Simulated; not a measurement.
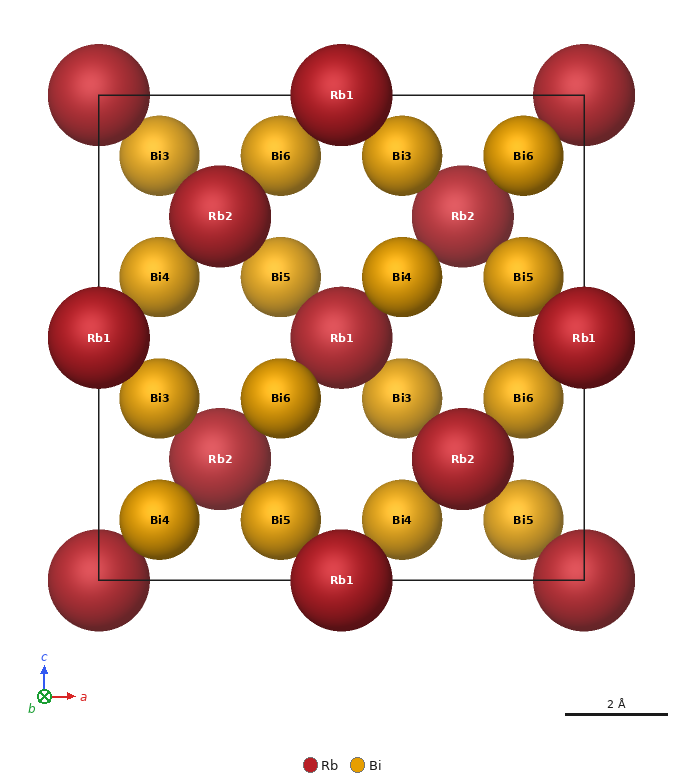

The input geometry (spheres-only view of the cell 4 times as large as that of the calculation, set on its symmetry axes, along the b axis; atoms are numbered from 1 in the order of the input).

**Single-point calculation, with input and output: RbBi2 (charge +0.1)**

System: RbBi2 (6 atoms in the cell, total charge +0.1).
Method: DFT PBE, scalar-relativistic, plane waves, PAW, no spin polarisation.

The structure derives from a Materials Project entry. Figures and captions count atoms from 1; the log counts them from 0 in places.

## Input
```yaml
crystal:
  lattice:
    - [0.0, 4.8013942094, 4.8013942094]
    - [4.8013942094, 0.0, 4.8013942094]
    - [4.8013942094, 4.8013942094, 0.0]
  atoms:
    - { symbol: Rb, position: [0.5, 0.5, 0.5] }
    - { symbol: Rb, position: [0.75, 0.75, 0.75] }
    - { symbol: Bi, position: [0.625, 0.125, 0.125] }
    - { symbol: Bi, position: [0.125, 0.125, 0.125] }
    - { symbol: Bi, position: [0.125, 0.125, 0.625] }
    - { symbol: Bi, position: [0.125, 0.625, 0.125] }
total_charge: 0.1
basis:
  ecutwfc: 420
  fft_grid_basis: typed
kpoints:
  mp_grid: { grid: [6, 6, 6] }
hamiltonian:
  xc: pbe
  pseudopotentials: { kind: paw }
scf:
  occupations: { method: gaussian, width: 0.05 }
output:
  forces: true
  stress: true
  eigenvalues: true
  bader: true
  write_density: true
  volumetric_format: npy
```

Command:
```bash
dft run input.yaml --threads 2 --pin off --max-ram 4096MiB --backend cpu --events-out ev --progress --plain --runs-dir out
```

## What the program printed
```
Engine: dft, x86_64-unknown-linux-gnu
Pseudopotentials: kind: paw
Pseudopotential: Rb, paw, valence charge 9, recommended cutoff 420 eV (normal), Rb.paw
Pseudopotential: Bi, paw, valence charge 15, recommended cutoff 420 eV (normal), Bi.paw
Functional definition: PBE
  parameter kappa = 0.804
  parameter beta = 0.06672455060314922
  exchange = pbe_x(kappa = kappa, mu = beta*pi^2/3)
  correlation = pbe_c(beta = beta)
Crystal: 6 atoms, lattice volume = 221.377 Å³
Basis set: ecut = 420 eV, 4285 PW (Γ), exchange–correlation on 96×96×96 points (8 copies of the dense FFT grid, shifted against one another)
Bands: 47, of which v1, the nominal top of the filled ones, is band 39 counted from 1 (38 counted from 0)
Symmetry: 48 space group operations
Space group: Fd-3m (ITA 227), of the structure as read, at distance tolerance 6.0e-5 Å
k-points: 16 of 216
Non-local potential: Rb, projectors of the file, l = 0: 3, l = 1: 2, l = 2: 2
Non-local potential: Bi, projectors of the file, l = 0: 2, l = 1: 2, l = 2: 2, l = 3: 2
PAW form: soft (Blöchl's): semilocal exchange-correlation on the pseudo side does not see the compensation charge
PAW one-centre angular grid: Rb, 110 points (default); XC on 64 Gauss nodes
PAW one-centre angular grid: Bi, 590 points (default); XC on 64 Gauss nodes
Initial density: superposition of atomic densities (neutral atoms scaled as one to the charged cell's electrons: chi_scale 0, normalization atom), corrected by the library's trained network
Initial wavefunctions: pseudopotential atomic-orbital guess
Functional: x = pbe(κ = 0.804, μ = 0.2195149727645171), c = pbe(β = 0.06672455060314922)
SCF iter   1: F=—  HF=-56123.762201 eV  |F-HF|=—  |Δ(HF+E_count)|=         —  Δρ=2.68e-3  dr2=2.84e-2  ethr=1.77e-3  ⟨swp⟩=8.4  Hψ=3310  notcnv=0  defer=2
preconditioner: auto → Resta (q_TF=auto, 2.292 Å⁻¹)  ε∞=3.1  [insulator: Δε(μ)=0.760 eV  Ē_g=9.981 eV  σ=0.050 eV  W_gap=0.55  n_scr=58 (ndim 8)  ℏωp=14.5 eV  f_vac=0.008  D(μ)=4.19/eV (n_scr^D=26)  ε∞_Penn≈3.1]
SCF iter   2: F=—  HF=-56123.752553 eV  |F-HF|=—  |Δ(HF+E_count)|=   9.65e-3  Δρ=7.95e-4  dr2=3.37e-3  ethr=3.65e-5  ⟨swp⟩=2.2  Hψ=1499  notcnv=0  defer=19
SCF iter   3: F=—  HF=-56123.751908 eV  |F-HF|=—  |Δ(HF+E_count)|=   6.45e-4  Δρ=2.54e-4  dr2=2.75e-4  ethr=4.32e-6  ⟨swp⟩=2.8  Hψ=1222  notcnv=0  defer=19
SCF iter   4: F=—  HF=-56123.751917 eV  |F-HF|=—  |Δ(HF+E_count)|=   9.54e-6  Δρ=7.56e-5  dr2=9.60e-6  ethr=3.53e-7  ⟨swp⟩=2.4  Hψ=1132  notcnv=0  defer=19
SCF iter   5: F=—  HF=-56123.751766 eV  |F-HF|=—  |Δ(HF+E_count)|=   1.51e-4  Δρ=8.39e-6  dr2=1.33e-7  ethr=1.23e-8  ⟨swp⟩=2.0  Hψ=1329  notcnv=0  defer=19
SCF iter   6: F=-56123.751766 eV  HF=-56123.751766 eV  |F-HF|=6.59e-9  |Δ(HF+E_count)|=   2.20e-7  Δρ=2.16e-6  dr2=2.12e-8  ethr=1.28e-10  ⟨swp⟩=11.1  Hψ=3798  notcnv=0
SCF 1 converged in 6 iterations: F = -56123.751766 eV  dr2 = 2.12e-8
  greatest PAW one-centre occupation: 0.987 electrons in one spin orbital (limit 2), on the Bi atom at site 2 (counted from 0), in its partial waves of l = 2
```

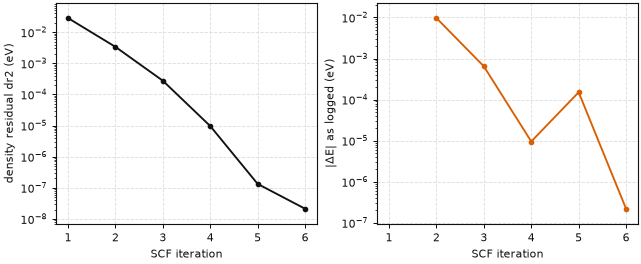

Convergence of the self-consistent field: density residual dr2 and size of the energy change against the SCF iteration. The residual falls at every step.

```
SCF converged after 6 iterations
Free energy (F): -56123.751766 eV
Harris-Foulkes:  -56123.751766 eV  (|F-HF|=6.59e-9)
Internal energy: -56123.747413 eV  (E = F + TS)
E sigma→0 (E₀):  -56123.749589 eV
Entropy (-TS):   -0.004353 eV (-0.726 meV/atom)
Fermi energy:    8.016933 eV
--- Per-component energies (eV) ---
  E_band       = -614.698393
  E_kinetic    = 1594.825371
  E_local      = -7814.571915  (includes V_loc(G=0)·N_el)
  E_nonlocal   = 2582.960475
  E_hartree    = 2545.282492
  E_xc         = -865.915478
  E_vxc        = -850.477315  (∫ρ·V_xc dr)
  E_paw        = -47888.545876  (= ΣΔE_a)
  E_vpaw       = -1217.992485  (= ΣTr[D̂ρ^β])
  E_aug_tail   = -0.001753  (compensation charges beyond the density's cutoff)
  E_ewald      = -6277.780730
  E_smearing   = -0.004353  (= −TS)
  E_closure    = 0.000000  (closes the sum)
  E_deformation_potential = 1.363291  (in the stress; not in F)
  Σ components = -56123.751766   (vs F -56123.751766, Δ=0.00e0)
--- Forces (eV/Å), atoms counted from 1 ---
  atom   1  Rb     0.00000000     0.00000000    -0.00000000
  atom   2  Rb    -0.00000000     0.00000000    -0.00000000
  atom   3  Bi     0.00000000     0.00000000    -0.00000000
  atom   4  Bi     0.00000000    -0.00000000    -0.00000000
  atom   5  Bi     0.00000000    -0.00000000     0.00000000
  atom   6  Bi     0.00000000    -0.00000000     0.00000000
  max |Σ_I F_I| component: 2.31e-17 eV/Å
--- Stress (GPa, compression-positive) ---
        0.852886      -0.000000       0.000000
       -0.000000       0.852886       0.000000
        0.000000       0.000000       0.852886
  P = ⅓ Tr σ = 0.8529 GPa (8.529 kbar)
--- Band table (eV; the first three rows and the last of 16) ---
  k-point 0: bands = ["-19.2153", "-19.1801", "-14.4239", "-14.3533", "-14.3533", "-14.3533", "-14.3430", "-14.3430", "-14.2214", "-14.2214", "-14.2214", "-14.1972", "-14.1972", "-14.1972", "-14.1834", "-14.1834", "-14.1834", "-14.1744", "-14.1744", "-14.1106", "-14.1106", "-14.1106", "-3.9806", "-3.4239", "-3.4239", "-3.4239", "-3.2825", "-3.2825", "-3.2825", "-1.2458", "-1.2458", "-1.2458", "3.3349", "5.3471", "5.3471", "5.3471", "6.2474", "6.2474", "9.5885", "11.2278", "11.2278", "11.2278", "11.9965", "11.9965", "11.9965", "12.3495", "12.3495"]
  k-point 1: bands = ["-19.2135", "-19.1818", "-14.4150", "-14.3496", "-14.3487", "-14.3487", "-14.3332", "-14.3332", "-14.2234", "-14.2188", "-14.2188", "-14.2076", "-14.1986", "-14.1986", "-14.1865", "-14.1865", "-14.1834", "-14.1757", "-14.1757", "-14.1225", "-14.1225", "-14.1107", "-3.9581", "-3.4330", "-3.4330", "-3.4202", "-3.2747", "-3.2747", "-3.2216", "-1.5008", "-1.2634", "-1.2634", "3.6891", "5.3939", "5.4853", "5.4853", "6.3732", "6.3732", "9.9550", "10.4070", "10.4070", "11.2566", "11.2631", "11.5609", "12.1150", "12.1150", "12.2278"]
  k-point 2: bands = ["-19.2092", "-19.1861", "-14.3976", "-14.3456", "-14.3456", "-14.3330", "-14.2976", "-14.2976", "-14.2474", "-14.2166", "-14.2128", "-14.2128", "-14.2111", "-14.2111", "-14.1914", "-14.1914", "-14.1835", "-14.1774", "-14.1774", "-14.1491", "-14.1491", "-14.1107", "-3.9322", "-3.4480", "-3.4480", "-3.3363", "-3.2623", "-3.2623", "-3.0941", "-2.0187", "-1.2975", "-1.2975", "4.1939", "5.7377", "5.7377", "5.9455", "6.8395", "6.8395", "9.0462", "9.0462", "9.3534", "10.7150", "11.2469", "11.3164", "12.0813", "12.0813", "12.4329"]
  k-point 15: bands = ["-19.1976", "-19.1976", "-14.3483", "-14.3483", "-14.3173", "-14.3173", "-14.2691", "-14.2691", "-14.2564", "-14.2564", "-14.2205", "-14.2205", "-14.2080", "-14.2080", "-14.1952", "-14.1952", "-14.1872", "-14.1872", "-14.1770", "-14.1770", "-14.1513", "-14.1513", "-3.6471", "-3.6471", "-3.4042", "-3.4042", "-3.2351", "-3.2351", "-2.7389", "-2.7389", "-1.3436", "-1.3436", "5.4372", "5.4372", "6.3862", "6.3862", "7.5583", "7.5583", "7.8620", "7.8620", "9.2448", "9.2448", "11.1563", "11.1563", "12.1094", "12.1094", "12.3883"]
--- Bader charges: 6 sites ---
  site symbol  charge [e]  shift [e]
     0     Rb      0.7073     0.0000
     1     Rb      0.7073     0.0000
     2     Bi     -0.3286     0.0000
     3     Bi     -0.3286     0.0000
     4     Bi     -0.3286     0.0000
     5     Bi     -0.3286     0.0000
  estimated error of the sums over rays = 1.1e-4 e
```

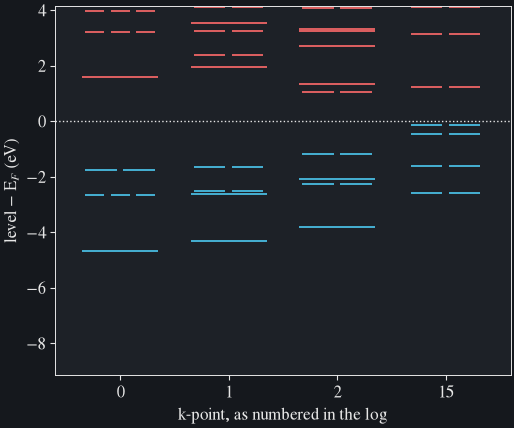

Kohn–Sham levels near the Fermi level (dotted) at the few k-points that the log prints; levels within 0.02 eV of each other stand side by side. The system is metallic on the full mesh.

## Key numbers

```json
{"quantity": "outcome", "value": "converged"}
{"quantity": "space group (tolerance 0.01 Å)", "value": "Fd-3m (227)"}
{"quantity": "electrons treated", "value": "77.900"}
{"quantity": "free energy", "value": "−56123.7518 eV"}
{"quantity": "Fermi energy", "value": "8.017 eV"}
{"quantity": "gap on the k-point mesh", "value": "none (metallic)"}
{"quantity": "pressure", "value": "0.85 GPa"}
{"quantity": "largest force (length of the vector)", "value": "under 0.001 eV/Å"}
{"quantity": "hardware", "value": "2 threads of Intel Xeon @ 2.70GHz, 189 GiB of memory available, shared host"}
{"quantity": "wall time", "value": "23 s (CPU time 45 s)"}
{"quantity": "peak memory", "value": "0.57 GiB"}
```

Spin–orbit coupling is left out, which matters for Bi.
